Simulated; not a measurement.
# The series with 59 electrons, Th³¹⁺ to Lr⁴⁴⁺

Aim: how levels and radii change as the nucleus grows at a fixed number of electrons, each ion in its NIST ground configuration.

The numbers are computed with a radial shooting solver on a logarithmic mesh, Libxc functionals (scalar-relativistic Kohn-Sham, PBEsol, spin-unpolarised, spherical densities, point nucleus), except any that are marked as measured or tabulated.

## Step 1: The atom as given

| Item | Value |
| --- | --- |
| electrons | 59 |
| ions | Th³¹⁺, Pa³²⁺, U³³⁺, Np³⁴⁺, Pu³⁵⁺, Am³⁶⁺, Cm³⁷⁺, Bk³⁸⁺, Cf³⁹⁺, Es⁴⁰⁺, Fm⁴¹⁺, Md⁴²⁺, No⁴³⁺, Lr⁴⁴⁺ |
| configuration | NIST ground configuration of each |

In the logs a row gives level, spin channel, occupation and eigenvalue; Etot, Ekin, Encl (electron-nucleus), Eh (Hartree) and Exc are energies, all in hartree; err is the last residual, it the number of iterations.

## Step 2: Th³¹⁺, [Kr] 4d10 4f13

The run's settings:

```text
Z 90
configuration [Kr] 4d10 4f13
relativity scalar-relativistic
functional pbe_sol,pbe_sol
spin unpolarised
nucleus point
c 137.035999084
```

What it wrote:

```text
1s      1   2.0000       -4078.17731037
2s      1   2.0000        -783.92633090
2p      1   6.0000        -661.39011222
3s      1   2.0000        -221.13418073
3p      1   6.0000        -186.90208910
3d      1  10.0000        -156.39984202
4s      1   2.0000         -79.13327702
4p      1   6.0000         -67.75351384
4d      1  10.0000         -56.06687425
4f      1  13.0000         -43.68549239
Etot -25990.26235969612
Ekin 30389.288933577038
Encl -63575.01231308398
Eh 7607.149504135834
Exc -411.6884843250143
err 3.1226740449304677e-09
it 14
```

4f is the highest filled level (-1188.7 eV).

Sizes of the orbitals, from the radial functions (bohr):

```csv
level,occupation,energy (eV),<r>,outermost maximum (interpolated),90 % within,nodes
2p,6,-17997.3,0.05485,0.0424,0.0897,0
3s,2,-6017.4,0.1524,0.141,0.224,2
3p,6,-5085.9,0.1562,0.143,0.234,1
3d,10,-4255.9,0.1418,0.117,0.219,0
4s,2,-2153.3,0.3277,0.313,0.468,3
4p,6,-1843.7,0.3501,0.333,0.504,2
4d,10,-1525.7,0.3597,0.334,0.529,1
4f,13,-1188.7,0.3488,0.288,0.533,0
```

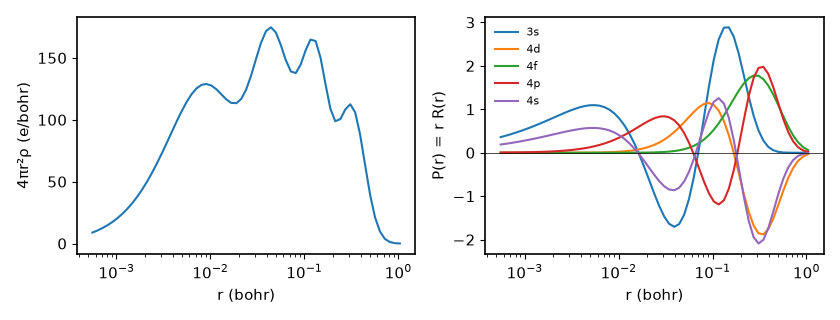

Left: shells in the radial density. Right: radial functions of the outer levels.

## Step 3: Pa³²⁺, [Kr] 4d10 4f13

Input: that of step 2 with these lines changed.

```diff
@@ -1,2 +1,2 @@
-Z 90
+Z 91
 configuration [Kr] 4d10 4f13
```

What it wrote:

```text
1s      1   2.0000       -4190.02915348
2s      1   2.0000        -809.39913952
2p      1   6.0000        -680.63606105
3s      1   2.0000        -229.61463700
3p      1   6.0000        -193.74623009
3d      1  10.0000        -162.33097683
4s      1   2.0000         -82.88681296
4p      1   6.0000         -70.96211162
4d      1  10.0000         -58.90813668
4f      1  13.0000         -46.21778746
Etot -26712.17628902613
Ekin 31378.832364428898
Encl -65408.15019784841
Eh 7735.670272831392
Exc -418.52872843800924
err 3.0664234112953383e-09
it 14
```

4f is the highest filled level (-1257.7 eV).

## Step 4: U³³⁺, [Kr] 4d10 4f13

Input: that of step 3 with these lines changed.

```diff
@@ -1,2 +1,2 @@
-Z 91
+Z 92
 configuration [Kr] 4d10 4f13
```

What it wrote:

```text
1s      1   2.0000       -4304.20249764
2s      1   2.0000        -835.51831474
2p      1   6.0000        -700.21186990
3s      1   2.0000        -238.31957512
3p      1   6.0000        -200.73321762
3d      1  10.0000        -168.37976882
4s      1   2.0000         -86.74289862
4p      1   6.0000         -74.24645125
4d      1  10.0000         -61.81622014
4f      1  13.0000         -48.81444801
Etot -27447.009247022168
Ekin 32396.87090155668
Encl -67283.02426435496
Eh 7864.561647173576
Exc -425.4175313974654
err 3.0156749188399187e-09
it 14
```

4f is the highest filled level (-1328.3 eV).

## Step 5: Np³⁴⁺, [Kr] 4d10 4f13

Input: that of step 4 with these lines changed.

```diff
@@ -1,2 +1,2 @@
-Z 92
+Z 93
 configuration [Kr] 4d10 4f13
```

What it wrote:

```text
1s      1   2.0000       -4420.75852174
2s      1   2.0000        -862.30286757
2p      1   6.0000        -720.11949640
3s      1   2.0000        -247.25414180
3p      1   6.0000        -207.86375283
3d      1  10.0000        -174.54621310
4s      1   2.0000         -90.70324029
4p      1   6.0000         -77.60677846
4d      1  10.0000         -64.79111093
4f      1  13.0000         -51.47535259
Etot -28194.97071557403
Ekin 33444.61514940063
Encl -69201.07265025607
Eh 7993.843985979234
Exc -432.35720069782315
err 2.9681529855099857e-09
it 14
```

Highest occupied level: 4f at -1400.7 eV.

## Step 6: Pu³⁵⁺, [Kr] 4d10 4f13

Input: that of step 5 with these lines changed.

```diff
@@ -1,2 +1,2 @@
-Z 93
+Z 94
 configuration [Kr] 4d10 4f13
```

What it wrote:

```text
1s      1   2.0000       -4539.76190985
2s      1   2.0000        -889.77294676
2p      1   6.0000        -740.36093801
3s      1   2.0000        -256.42379731
3p      1   6.0000        -215.13856603
3d      1  10.0000        -180.83031803
4s      1   2.0000         -94.76965760
4p      1   6.0000         -81.04335888
4d      1  10.0000         -67.83280758
4f      1  13.0000         -54.20039188
Etot -28956.281168811627
Ekin 34523.369113672146
Encl -71163.83770178826
Eh 8123.537583774995
Exc -439.35016447050936
err 1.858690304852192e-08
it 13
```

The top filled level is 4f, -1474.9 eV.

## Step 7: Am³⁶⁺, [Kr] 4d10 4f13

Input: that of step 6 with these lines changed.

```diff
@@ -1,2 +1,2 @@
-Z 94
+Z 95
 configuration [Kr] 4d10 4f13
```

What it wrote:

```text
1s      1   2.0000       -4661.28113052
2s      1   2.0000        -917.94992972
2p      1   6.0000        -760.93823051
3s      1   2.0000        -265.83433758
3p      1   6.0000        -222.55841542
3d      1  10.0000        -187.23210370
4s      1   2.0000         -98.94408931
4p      1   6.0000         -84.55647663
4d      1  10.0000         -70.94131957
4f      1  13.0000         -56.98946731
Etot -29731.172906906802
Ekin 35634.53993963127
Encl -73172.97664472272
Eh 8253.66278496461
Exc -446.3989867799699
err 1.8409779363522294e-08
it 13
```

Highest occupied level: 4f at -1550.8 eV.

## Step 8: Cm³⁷⁺, [Kr] 4d10 4f13

Input: that of step 7 with these lines changed.

```diff
@@ -1,2 +1,2 @@
-Z 95
+Z 96
 configuration [Kr] 4d10 4f13
```

What it wrote:

```text
1s      1   2.0000       -4785.38874618
2s      1   2.0000        -946.85652323
2p      1   6.0000        -781.85344652
3s      1   2.0000        -275.49191890
3p      1   6.0000        -230.12408574
3d      1  10.0000        -193.75160044
4s      1   2.0000        -103.22860045
4p      1   6.0000         -88.14643315
4d      1  10.0000         -74.11666622
4f      1  13.0000         -59.84248996
Etot -30519.89098010611
Ekin 36779.64893630979
Encl -75230.2736239133
Eh 8384.24009174957
Exc -453.50638425217727
err 1.8236237047572283e-08
it 13
```

Highest occupied level: 4f at -1628.4 eV.

## Step 9: Bk³⁸⁺, [Kr] 4d10 4f13

Input: that of step 8 with these lines changed.

```diff
@@ -1,2 +1,2 @@
-Z 96
+Z 97
 configuration [Kr] 4d10 4f13
```

What it wrote:

```text
1s      1   2.0000       -4912.16175659
2s      1   2.0000        -976.51687583
2p      1   6.0000        -803.10869408
3s      1   2.0000        -285.40308566
3p      1   6.0000        -237.83638723
3d      1  10.0000        -200.38884757
4s      1   2.0000        -107.62539022
4p      1   6.0000         -91.81354616
4d      1  10.0000         -77.35887565
4f      1  13.0000         -62.75937954
Etot -31322.694214862877
Ekin 37960.34410887772
Encl -77337.65334979001
Eh 8515.290270483758
Exc -460.6752444343427
err 1.8058413902988408e-08
it 13
```

The top filled level is 4f, -1707.8 eV.

## Step 10: Cf³⁹⁺, [Kr] 4d10 4f13

Input: that of step 9 with these lines changed.

```diff
@@ -1,2 +1,2 @@
-Z 97
+Z 98
 configuration [Kr] 4d10 4f13
```

What it wrote:

```text
1s      1   2.0000       -5041.68198102
2s      1   2.0000       -1006.95670295
2p      1   6.0000        -824.70611524
3s      1   2.0000        -295.57480133
3p      1   6.0000        -245.69615460
3d      1  10.0000        -207.14389212
4s      1   2.0000        -112.13680120
4p      1   6.0000         -95.55814869
4d      1  10.0000         -80.66798392
4f      1  13.0000         -65.74006342
Etot -32139.85635585651
Ekin 39178.4144368042
Encl -79497.1966031495
Eh 8646.834456631455
Exc -467.908646142674
err 1.78692358565117e-08
it 13
```

The top filled level is 4f, -1788.9 eV.

## Step 11: Es⁴⁰⁺, [Kr] 4d10 4f13

Input: that of step 10 with these lines changed.

```diff
@@ -1,2 +1,2 @@
-Z 98
+Z 99
 configuration [Kr] 4d10 4f13
```

What it wrote:

```text
1s      1   2.0000       -5174.03648453
2s      1   2.0000       -1038.20342683
2p      1   6.0000        -846.64788450
3s      1   2.0000        -306.01448324
3p      1   6.0000        -253.70424609
3d      1  10.0000        -214.01678777
4s      1   2.0000        -116.76532979
4p      1   6.0000         -99.38058836
4d      1  10.0000         -84.04403423
4f      1  13.0000         -68.78447589
Etot -32971.6673400415
Ekin 40435.80619682543
Encl -81711.15791568518
Eh 8778.894261030744
Exc -475.20988221249854
err 1.7675313415210477e-08
it 13
```

Highest occupied level: 4f at -1871.7 eV.

## Step 12: Fm⁴¹⁺, [Kr] 4d10 4f13

Input: that of step 11 with these lines changed.

```diff
@@ -1,2 +1,2 @@
-Z 99
+Z 100
 configuration [Kr] 4d10 4f13
```

What it wrote:

```text
1s      1   2.0000       -5309.31805472
2s      1   2.0000       -1070.28633323
2p      1   6.0000        -868.93620715
3s      1   2.0000        -316.73004162
3p      1   6.0000        -261.86154258
3d      1  10.0000        -221.00759372
4s      1   2.0000        -121.51363805
4p      1   6.0000        -103.28122661
4d      1  10.0000         -87.48707622
4f      1  13.0000         -71.89255742
Etot -33818.43472168554
Ekin 41734.64168770955
Encl -83981.98580356014
Eh 8911.491879259742
Exc -482.58248509469877
err 1.7475170200354123e-08
it 13
```

The top filled level is 4f, -1956.3 eV.

## Step 13: Md⁴²⁺, [Kr] 4d10 4f13

Input: that of step 12 with these lines changed.

```diff
@@ -1,2 +1,2 @@
-Z 100
+Z 101
 configuration [Kr] 4d10 4f13
```

What it wrote:

```text
1s      1   2.0000       -5447.62573652
2s      1   2.0000       -1103.23674756
2p      1   6.0000        -891.57331756
3s      1   2.0000        -327.72992347
3p      1   6.0000        -270.16894672
3d      1  10.0000        -228.11637364
4s      1   2.0000        -126.38456711
4p      1   6.0000        -107.26043814
4d      1  10.0000         -90.99716534
4f      1  13.0000         -75.06425400
Etot -34680.485270707126
Ekin 43077.24078604601
Encl -86312.3460069863
Eh 9044.65020605777
Exc -490.03025582459486
err 1.7262092409527204e-08
it 13
```

The top filled level is 4f, -2042.6 eV.

## Step 14: No⁴³⁺, [Kr] 4d10 4f13

Input: that of step 13 with these lines changed.

```diff
@@ -1,2 +1,2 @@
-Z 101
+Z 102
 configuration [Kr] 4d10 4f13
```

What it wrote:

```text
1s      1   2.0000       -5589.06543368
2s      1   2.0000       -1137.08823313
2p      1   6.0000        -914.56147717
3s      1   2.0000        -339.02316202
3p      1   6.0000        -278.62738206
3d      1  10.0000        -235.34319467
4s      1   2.0000        -131.38115246
4p      1   6.0000        -111.31861027
4d      1  10.0000         -94.57436225
4f      1  13.0000         -78.29951657
Etot -35558.166770670025
Ekin 44466.145851140005
Encl -88705.14828168708
Eh 9178.39295686364
Exc -497.5572969865807
err 1.7056276812018457e-08
it 13
```

Highest occupied level: 4f at -2130.6 eV.

## Step 15: Lr⁴⁴⁺, [Kr] 4d10 4f13

Input: that of step 14 with these lines changed.

```diff
@@ -1,2 +1,2 @@
-Z 102
+Z 103
 configuration [Kr] 4d10 4f13
```

What it wrote:

```text
1s      1   2.0000       -5733.75058762
2s      1   2.0000       -1171.87681537
2p      1   6.0000        -937.90297229
3s      1   2.0000        -350.61943256
3p      1   6.0000        -287.23779218
3d      1  10.0000        -242.68812638
4s      1   2.0000        -136.50664110
4p      1   6.0000        -115.45614246
4d      1  10.0000         -98.21873224
4f      1  13.0000         -81.59830050
Etot -36451.85004777508
Ekin 45904.15061738834
Encl -91163.57741347387
Eh 9312.744798738902
Exc -505.1680504284478
err 1.6848270222226925e-08
it 13
```

Highest occupied level: 4f at -2220.4 eV.

## Step 16: What came out

```csv
ion,E (hartree),ε(3d) (eV),ε(4s) (eV),ε(4p) (eV),ε(4d) (eV),ε(4f) (eV),<r>(4f) (bohr)
Th³¹⁺,-25990.2624,-4255.9,-2153.3,-1843.7,-1525.7,-1188.7,0.3488
Pa³²⁺,-26712.1763,-4417.3,-2255.5,-1931.0,-1603.0,-1257.7,0.3415
U³³⁺,-27447.0092,-4581.8,-2360.4,-2020.3,-1682.1,-1328.3,0.3345
Np³⁴⁺,-28194.9707,-4749.6,-2468.2,-2111.8,-1763.1,-1400.7,0.3278
Pu³⁵⁺,-28956.2812,-4920.6,-2578.8,-2205.3,-1845.8,-1474.9,0.3215
Am³⁶⁺,-29731.1729,-5094.8,-2692.4,-2300.9,-1930.4,-1550.8,0.3153
Cm³⁷⁺,-30519.8910,-5272.2,-2809.0,-2398.6,-2016.8,-1628.4,0.3095
Bk³⁸⁺,-31322.6942,-5452.9,-2928.6,-2498.4,-2105.0,-1707.8,0.3038
Cf³⁹⁺,-32139.8564,-5636.7,-3051.4,-2600.3,-2195.1,-1788.9,0.2984
Es⁴⁰⁺,-32971.6673,-5823.7,-3177.3,-2704.3,-2287.0,-1871.7,0.2932
Fm⁴¹⁺,-33818.4347,-6013.9,-3306.6,-2810.4,-2380.6,-1956.3,0.2881
Md⁴²⁺,-34680.4853,-6207.4,-3439.1,-2918.7,-2476.2,-2042.6,0.2833
No⁴³⁺,-35558.1668,-6404.0,-3575.1,-3029.1,-2573.5,-2130.6,0.2786
Lr⁴⁴⁺,-36451.8500,-6603.9,-3714.5,-3141.7,-2672.7,-2220.4,0.2740
```

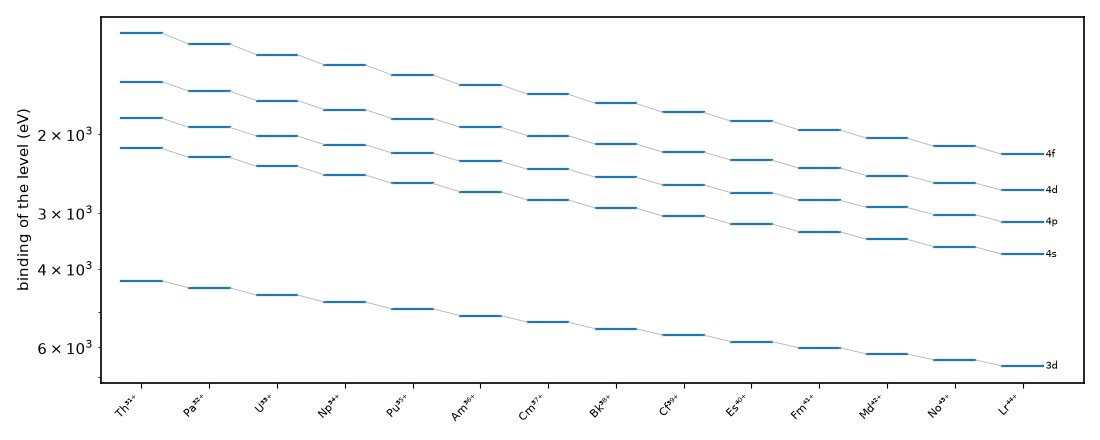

The outer levels along the series, on a logarithmic scale; empty levels red.

What this shows: From Th³¹⁺ to Lr⁴⁴⁺ the 4f level deepens by a factor 1.87 and shrinks by a factor 1.27. The order of these tabulated levels, which need not hold every outer shell, does not change along the series.

Time and hardware: 14 timed runs behind this took 0.12 to 0.17 s of wall time each (median 0.13 s), on one thread (processor not recorded).
